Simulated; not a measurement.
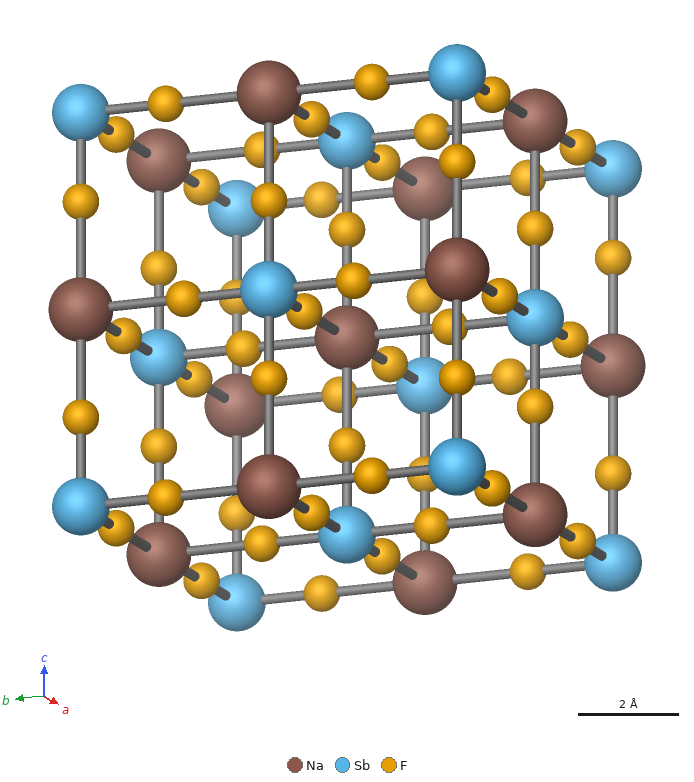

**Figure 1.** The structure as given in the input (ball-and-stick view of the cell 4 times as large as that of the calculation, set on its symmetry axes, seen at an oblique angle). An atom can appear more than once, as a periodic image.

**Geometry relaxation of NaSbF₆ (part 1 of 2)**

NaSbF₆ (Fm-3m, 8 atoms in the cell), computed with DFT r2SCAN, scalar-relativistic, plane waves, PAW, no spin polarisation.

The structure derives from an entry of the Crystallography Open Database. It belongs to a series of runs on one base structure; here: structure reported for this formula (Fm-3m, No. 225).

## The input
```yaml
crystal:
  lattice:
    - [0.0, 4.099, 4.099]
    - [4.099, 0.0, 4.099]
    - [4.099, 4.099, 0.0]
  atoms:
    - { symbol: Na, position: [0.5, 0.5, 0.5] }
    - { symbol: Sb, position: [0.0, 0.0, 0.0] }
    - { symbol: F, position: [0.774, 0.226, 0.226] }
    - { symbol: F, position: [0.226, 0.774, 0.226] }
    - { symbol: F, position: [0.226, 0.774, 0.774] }
    - { symbol: F, position: [0.774, 0.226, 0.774] }
    - { symbol: F, position: [0.226, 0.226, 0.774] }
    - { symbol: F, position: [0.774, 0.774, 0.226] }
basis:
  ecutwfc: 500
kpoints:
  mp_grid: { grid: [4, 4, 4] }
hamiltonian:
  xc: r2scan
scf:
  occupations: { method: gaussian, width: 0.1 }
  lower_state_search: "off"
output:
  forces: true
  stress: true
  eigenvalues: true
relax:
  adjacent_minimum: "off"
  f_tol: 0.04
  max_steps: 70
  cell: { stress_tol: 0.4 }
```

Machine: 1 thread of Arm Neoverse V1, 24 GiB of memory available, shared host.

Launched with:
```bash
dft run input.yaml --threads 1 --pin off --max-ram 2560MiB --backend cpu --events-out ev --progress --plain --runs-dir out
```

## What the program printed
```
Engine: dft, aarch64-unknown-linux-gnu
Pseudopotentials: kind: paw
Pseudopotential: Na, paw, valence charge 9, recommended cutoff 500 eV (meta_gga), Na.paw
Pseudopotential: Sb, paw, valence charge 15, recommended cutoff 500 eV (meta_gga), Sb.paw
Pseudopotential: F, paw, valence charge 7, recommended cutoff 500 eV (meta_gga), F.paw
Functional definition: r2SCAN
  parameter k0 = 0.174
  parameter k1 = 0.065
  parameter a1 = 4.9479
  exchange = r2scan_x(k0 = k0, k1 = k1, a1 = a1)
  correlation = r2scan_c
Crystal: 8 atoms, lattice volume = 137.741 Å³
Basis set: ecut = 500 eV, 3479 PW (Γ), exchange–correlation on 180×180×180 points (64 copies of the dense FFT grid, shifted against one another)
Bands: 41, of which v1, the nominal top of the filled ones, is band 33 counted from 1 (32 counted from 0)
Symmetry: 48 space group operations
Space group: Fm-3m (ITA 225), of the structure as read, at distance tolerance 5.2e-5 Å
k-points: 8 of 64
Non-local potential: Na, projectors of the file, l = 0: 3, l = 1: 2, l = 2: 1
Non-local potential: Sb, projectors of the file, l = 0: 2, l = 1: 2, l = 2: 2, l = 3: 2
Non-local potential: F, projectors of the file, l = 0: 2, l = 1: 2, l = 2: 1
PAW form: soft (Blöchl's): semilocal exchange-correlation on the pseudo side does not see the compensation charge
PAW frozen core: Na, regenerated for the run's functional (the file was generated under x = pbe(κ = 0.804, μ = 0.2195149727645171), c = pbe(β = 0.06672455060314922))
PAW frozen core: Sb, regenerated for the run's functional (the file was generated under x = pbe(κ = 0.804, μ = 0.2195149727645171), c = pbe(β = 0.06672455060314922))
PAW frozen core: F, regenerated for the run's functional (the file was generated under x = pbe(κ = 0.804, μ = 0.2195149727645171), c = pbe(β = 0.06672455060314922))
PAW one-centre angular grid: Na, 302 points (default); XC on 339 of its mesh's 2595 points in the sphere
PAW one-centre angular grid: Sb, 590 points (default); XC on 160 Gauss nodes
PAW one-centre angular grid: F, 302 points (default); XC on 160 Gauss nodes
Initial density: superposition of atomic densities (neutral atoms: chi_scale 0, normalization atom), corrected by the library's trained network
Initial wavefunctions: pseudopotential atomic-orbital guess
Functional: x = r2scan, c = r2scan; τ floored in thin density (d = 2e-4 eV/Å³)
SCF iter   1: F=-12850.484139 eV  HF=-12850.422524 eV  |F-HF|=6.16e-2  |Δ(HF+E_count)|=         —  Δρ=9.50e-3  dr2=1.01e-1  dr2_τ=3.05e-1  ethr=1.77e-3  ⟨swp⟩=6.0  Hψ=1517  notcnv=0  defer=9
preconditioner: auto → Resta (q_TF=auto, 2.413 Å⁻¹)  ε∞=2.1  [insulator: Δε(μ)=7.057 eV  Ē_g=23.819 eV  σ=0.100 eV  W_gap=1.00  n_scr=26 (ndim 8)  ℏωp=25.3 eV  f_vac=0.361  D(μ)=0.00/eV (n_scr^D=0)  ε∞_Penn≈2.1]
SCF iter   2: F=-12850.524900 eV  HF=-12850.524774 eV  |F-HF|=1.26e-4  |Δ(HF+E_count)|=   1.02e-1  Δρ=4.38e-3  dr2=1.02e-2  dr2_τ=2.20e-3  ethr=1.53e-4  ⟨swp⟩=2.0  Hψ=688  notcnv=0  defer=16
SCF iter   3: F=-12850.525578 eV  HF=-12850.525821 eV  |F-HF|=2.43e-4  |Δ(HF+E_count)|=   1.05e-3  Δρ=1.57e-3  dr2=1.80e-3  dr2_τ=2.15e-4  ethr=1.55e-5  ⟨swp⟩=1.9  Hψ=460  notcnv=0  defer=16
SCF iter   4: F=-12850.525774 eV  HF=-12850.525775 eV  |F-HF|=5.13e-7  |Δ(HF+E_count)|=   4.65e-5  Δρ=2.33e-4  dr2=3.93e-5  dr2_τ=6.05e-6  ethr=2.73e-6  ⟨swp⟩=2.9  Hψ=582  notcnv=0  defer=16
SCF iter   5: F=-12850.525870 eV  HF=-12850.525866 eV  |F-HF|=4.73e-6  |Δ(HF+E_count)|=   9.08e-5  Δρ=5.36e-5  dr2=3.33e-6  dr2_τ=5.91e-7  ethr=5.95e-8  ⟨swp⟩=2.0  Hψ=491  notcnv=0  defer=16
SCF iter   6: F=-12850.525871 eV  HF=-12850.525870 eV  |F-HF|=5.76e-7  |Δ(HF+E_count)|=   4.70e-6  Δρ=8.66e-6  dr2=1.59e-7  dr2_τ=1.42e-8  ethr=5.05e-9  ⟨swp⟩=2.0  Hψ=456  notcnv=0  defer=16
SCF iter   7: F=-12850.525871 eV  HF=-12850.525871 eV  |F-HF|=6.04e-8  |Δ(HF+E_count)|=   5.61e-7  Δρ=2.53e-6  dr2=1.09e-8  dr2_τ=4.32e-10  ethr=1.52e-10  ⟨swp⟩=11.9  Hψ=1556  notcnv=0
SCF 1 converged in 7 iterations: F = -12850.525871 eV  dr2 = 1.09e-8
  greatest PAW one-centre occupation: 1.000 electrons in one spin orbital (limit 2), on the Na atom at site 0 (counted from 0), in its partial waves of l = 0
relax step   1: F+E_penalty+E_count = -12850.52587082 eV  Δ(F+E_penalty+E_count) = +0.000e0 eV  max|allowed force component| = 1.143e0 eV/Å  Δτ_max = 0.0000 Å  P = +5.365 GPa  Ω = 137.741 Å³  (7 SCF iters, dr2 threshold 1.00e-7 eV, accepted)
Crystal: 8 atoms, lattice volume = 141.154 Å³
Basis set: ecut = 500 eV, 3647 PW (Γ), exchange–correlation on 180×180×180 points (64 copies of the dense FFT grid, shifted against one another)
Initial density: handed on by an earlier stage of this run
Initial wavefunctions: those handed on with the density
iter 1 solved again at ethr=2.79e-5 eV; its pass at ethr=3.10e-3 eV (dr2=1.84e-2 eV) is discarded
SCF iter   1: F=-12850.644472 eV  HF=-12850.592324 eV  |F-HF|=5.21e-2  |Δ(HF+E_count)|=         —  Δρ=5.38e-3  dr2=1.82e-2  dr2_τ=1.47e-1  ethr=2.79e-5  ⟨swp⟩=2.0  Hψ=1758  notcnv=0
preconditioner: auto → Resta (q_TF=auto, 2.404 Å⁻¹)  ε∞=2.2  [insulator: Δε(μ)=6.377 eV  Ē_g=23.186 eV  σ=0.100 eV  W_gap=1.00  n_scr=26 (ndim 8)  ℏωp=25.0 eV  f_vac=0.381  D(μ)=0.00/eV (n_scr^D=0)  ε∞_Penn≈2.2]
SCF iter   2: F=-12850.650869 eV  HF=-12850.651592 eV  |F-HF|=7.23e-4  |Δ(HF+E_count)|=   5.93e-2  Δρ=2.52e-3  dr2=3.45e-3  dr2_τ=3.56e-4  ethr=2.75e-5  ⟨swp⟩=2.0  Hψ=664  notcnv=0
SCF iter   3: F=-12850.651396 eV  HF=-12850.651444 eV  |F-HF|=4.79e-5  |Δ(HF+E_count)|=   1.48e-4  Δρ=5.54e-4  dr2=3.14e-4  dr2_τ=3.14e-5  ethr=5.22e-6  ⟨swp⟩=2.0  Hψ=528  notcnv=0
SCF iter   4: F=-12850.651537 eV  HF=-12850.651572 eV  |F-HF|=3.44e-5  |Δ(HF+E_count)|=   1.28e-4  Δρ=2.82e-4  dr2=9.53e-5  dr2_τ=7.08e-6  ethr=4.75e-7  ⟨swp⟩=2.0  Hψ=558  notcnv=0
SCF iter   5: F=-12850.651573 eV  HF=-12850.651564 eV  |F-HF|=8.87e-6  |Δ(HF+E_count)|=   7.31e-6  Δρ=7.98e-5  dr2=7.87e-6  dr2_τ=4.68e-7  ethr=1.44e-7  ⟨swp⟩=2.1  Hψ=496  notcnv=0
SCF iter   6: F=-12850.651575 eV  HF=-12850.651573 eV  |F-HF|=1.65e-6  |Δ(HF+E_count)|=   8.78e-6  Δρ=1.66e-5  dr2=5.21e-7  dr2_τ=2.15e-8  ethr=1.21e-9  ⟨swp⟩=6.2  Hψ=1671  notcnv=0
SCF 2 converged in 6 iterations: F = -12850.651575 eV  dr2 = 5.21e-7
relax step   2: F+E_penalty+E_count = -12850.65157468 eV  Δ(F+E_penalty+E_count) = -1.257e-1 eV  max|allowed force component| = 1.724e-1 eV/Å  Δτ_max = 0.0156 Å  P = +1.128 GPa  Ω = 141.154 Å³  energy of the carried Pulay correction = -2.381e-3 eV  (6 SCF iters, dr2 threshold 8.00e-7 eV, accepted)
Crystal: 8 atoms, lattice volume = 142.489 Å³
Basis set: ecut = 500 eV, 3695 PW (Γ), exchange–correlation on 180×180×180 points (64 copies of the dense FFT grid, shifted against one another)
iter 1 solved again at ethr=2.39e-6 eV; its pass at ethr=3.10e-3 eV (dr2=1.58e-3 eV) is discarded
SCF iter   1: F=-12850.656114 eV  HF=-12850.650782 eV  |F-HF|=5.33e-3  |Δ(HF+E_count)|=         —  Δρ=9.89e-4  dr2=1.19e-3  dr2_τ=5.13e-3  ethr=2.39e-6  ⟨swp⟩=2.0  Hψ=1491  notcnv=0
preconditioner: auto → Resta (q_TF=auto, 2.400 Å⁻¹)  ε∞=2.2  [insulator: Δε(μ)=6.265 eV  Ē_g=23.165 eV  σ=0.100 eV  W_gap=1.00  n_scr=26 (ndim 8)  ℏωp=24.9 eV  f_vac=0.380  D(μ)=0.00/eV (n_scr^D=0)  ε∞_Penn≈2.2]
SCF iter   2: F=-12850.656600 eV  HF=-12850.656696 eV  |F-HF|=9.60e-5  |Δ(HF+E_count)|=   5.91e-3  Δρ=4.78e-4  dr2=2.95e-4  dr2_τ=1.08e-5  ethr=1.81e-6  ⟨swp⟩=2.0  Hψ=664  notcnv=0
SCF iter   3: F=-12850.656723 eV  HF=-12850.656733 eV  |F-HF|=9.68e-6  |Δ(HF+E_count)|=   3.65e-5  Δρ=1.67e-4  dr2=3.75e-5  dr2_τ=2.94e-6  ethr=4.47e-7  ⟨swp⟩=2.0  Hψ=496  notcnv=0
SCF iter   4: F=-12850.656732 eV  HF=-12850.656734 eV  |F-HF|=1.90e-6  |Δ(HF+E_count)|=   8.91e-7  Δρ=8.82e-5  dr2=9.57e-6  dr2_τ=7.79e-7  ethr=5.69e-8  ⟨swp⟩=2.0  Hψ=568  notcnv=0
SCF iter   5: F=-12850.656735 eV  HF=-12850.656734 eV  |F-HF|=1.17e-6  |Δ(HF+E_count)|=   3.28e-7  Δρ=2.24e-5  dr2=6.88e-7  dr2_τ=4.73e-8  ethr=1.21e-9  ⟨swp⟩=5.9  Hψ=1631  notcnv=0
SCF 3 converged in 5 iterations: F = -12850.656735 eV  dr2 = 6.88e-7
relax step   3: F+E_penalty+E_count = -12850.65673521 eV  Δ(F+E_penalty+E_count) = -5.161e-3 eV  max|allowed force component| = 1.143e-2 eV/Å  Δτ_max = 0.0010 Å  P = +0.217 GPa  Ω = 142.489 Å³  energy of the carried Pulay correction = -3.286e-3 eV  (5 SCF iters, dr2 threshold 8.00e-7 eV, accepted)
Initial wavefunctions: pseudopotential atomic-orbital guess (no wavefunctions were taken with the density)
iter 1 solved again at ethr=2.55e-8 eV; its pass at ethr=3.10e-3 eV (dr2=1.68e-5 eV) is discarded
SCF iter   1: F=-12850.659424 eV  HF=-12850.656555 eV  |F-HF|=2.87e-3  |Δ(HF+E_count)|=         —  Δρ=2.28e-4  dr2=3.40e-6  dr2_τ=7.12e-6  ethr=2.55e-8  ⟨swp⟩=3.1  Hψ=2446  notcnv=0
preconditioner: auto → Resta (q_TF=auto, 2.400 Å⁻¹)  ε∞=2.1  [insulator: Δε(μ)=6.269 eV  Ē_g=23.221 eV  σ=0.100 eV  W_gap=1.00  n_scr=26 (ndim 8)  ℏωp=24.9 eV  f_vac=0.377  D(μ)=0.00/eV (n_scr^D=0)  ε∞_Penn≈2.1]
SCF iter   2: F=-12850.659526 eV  HF=-12850.659363 eV  |F-HF|=1.63e-4  |Δ(HF+E_count)|=   2.81e-3  Δρ=1.16e-4  dr2=1.05e-6  dr2_τ=1.31e-5  ethr=5.15e-9  ⟨swp⟩=2.0  Hψ=578  notcnv=0
SCF iter   3: F=-12850.659531 eV  HF=-12850.659531 eV  |F-HF|=1.98e-8  |Δ(HF+E_count)|=   1.68e-4  Δρ=1.89e-5  dr2=2.72e-7  dr2_τ=5.76e-8  ethr=1.60e-9  ⟨swp⟩=2.9  Hψ=627  notcnv=0
SCF iter   4: F=-12850.659531 eV  HF=-12850.659531 eV  |F-HF|=1.71e-7  |Δ(HF+E_count)|=   1.31e-8  Δρ=2.66e-6  dr2=1.89e-8  dr2_τ=1.59e-9  ethr=4.12e-10  ⟨swp⟩=2.0  Hψ=512  notcnv=0
SCF iter   5: F=-12850.659531 eV  HF=-12850.659531 eV  |F-HF|=2.11e-8  |Δ(HF+E_count)|=   1.60e-7  Δρ=1.14e-6  dr2=3.89e-9  dr2_τ=1.71e-10  ethr=7.76e-12  ⟨swp⟩=8.4  Hψ=1500  notcnv=0
SCF 4 converged in 5 iterations: F = -12850.659531 eV  dr2 = 3.89e-9
relax step   4: F+E_penalty+E_count = -12850.65953140 eV  Δ(F+E_penalty+E_count) = -2.796e-3 eV  max|allowed force component| = 1.212e-2 eV/Å  Δτ_max = 0.0000 Å  P = +0.191 GPa  Ω = 142.489 Å³  stress off target by 1.91e-1 GPa  SCF on the basis re-selected at this cell (its energy is not comparable with the rows above)  (5 SCF iters)
```

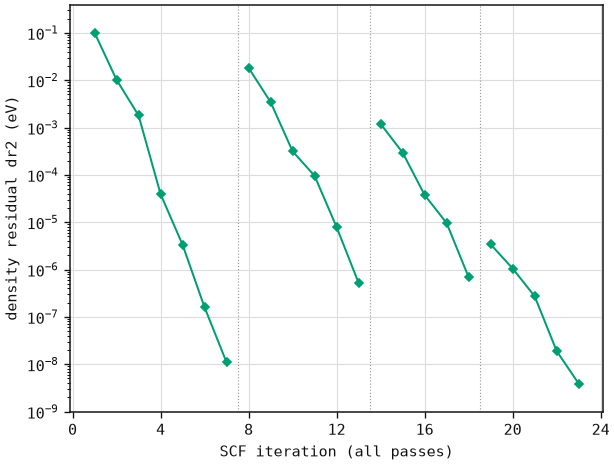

**Figure 2.** Convergence of the self-consistent field: density residual dr2 against the SCF iteration. The dotted lines part the SCF passes of the relaxation: geometry steps, rejected trials and re-solves on a re-selected basis. The passes take 7, 6, 5 and 5 iterations.

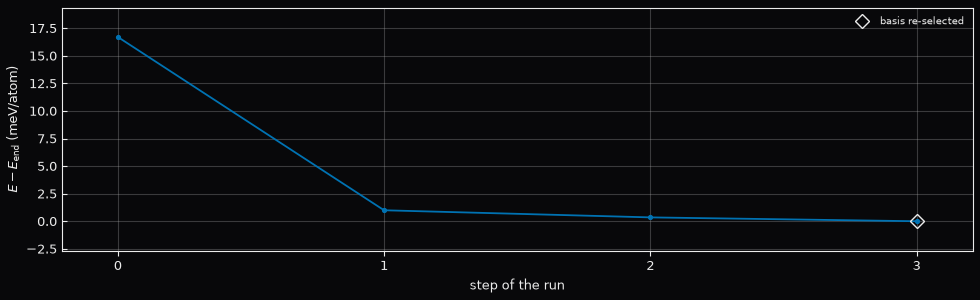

**Figure 3.** Progress of the relaxation, step by step (the first geometry is step 0 here and step 1 in the log).

Time and hardware: the r2SCAN cell relaxation behind this (8 atoms in its input) took 37 s of wall time on one thread of Arm Neoverse V1. The machine was shared, and the program was a development build.
